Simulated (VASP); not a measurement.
# Band structure of Te by LDA, PBE and r²SCAN

Te, trigonal, space group P3₁21 (No. 152), with a = 4.457 Å and c = 5.929 Å. The same cell and path were run with LDA, PBE and r²SCAN in VASP. Each set has its zero at its own valence-band top.

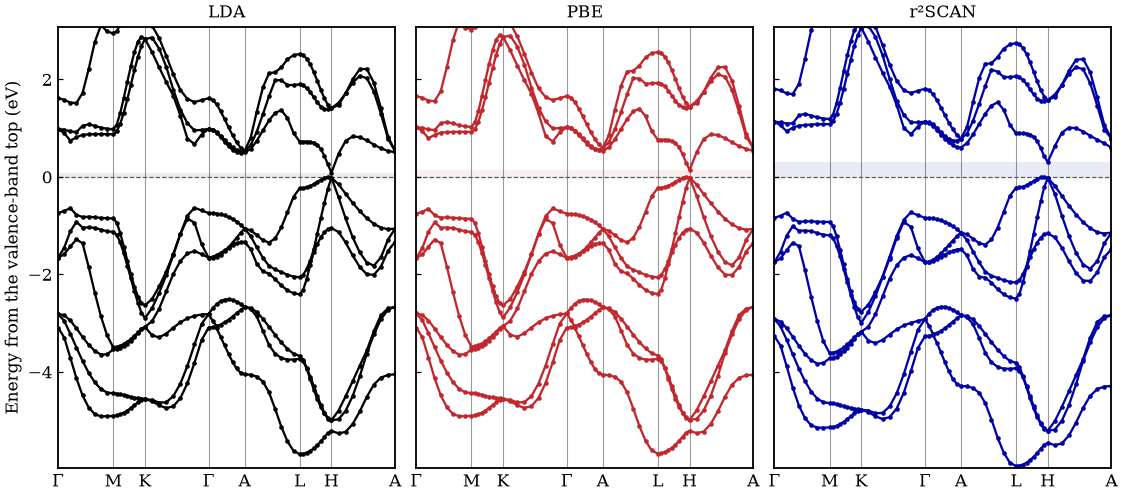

```
functional  gap on the path (eV)  smallest vertical gap (eV)                                     valence top  conduction bottom
       LDA                  0.09                        0.10  between H and L (about 11 % of the way from H)                  H
       PBE                  0.14                        0.16  between H and L (about 11 % of the way from H)                  H
    r²SCAN                  0.30                        0.33  between H and L (about 11 % of the way from H)                  H
```

r²SCAN gives the widest gap on this path, 0.30 eV, and LDA the narrowest, 0.09 eV: 0.21 eV apart. Both band edges stay at the same points. Spin–orbit coupling is left out; with Te in the crystal it would split and shift some of these bands, gaps included.

Values given without a source come from calculations.

Wall times of the underlying runs (VASP, SCF and bands, Te, 3 atoms, k-mesh 6×6×4, cutoff 350 eV), all on 4 MPI ranks of AMD EPYC 7R43 (Zen 3), shared host:

| level | wall time |
| --- | --- |
| LDA | 39 s |
| PBE | 33 s |
| r2SCAN | 1.8 min |
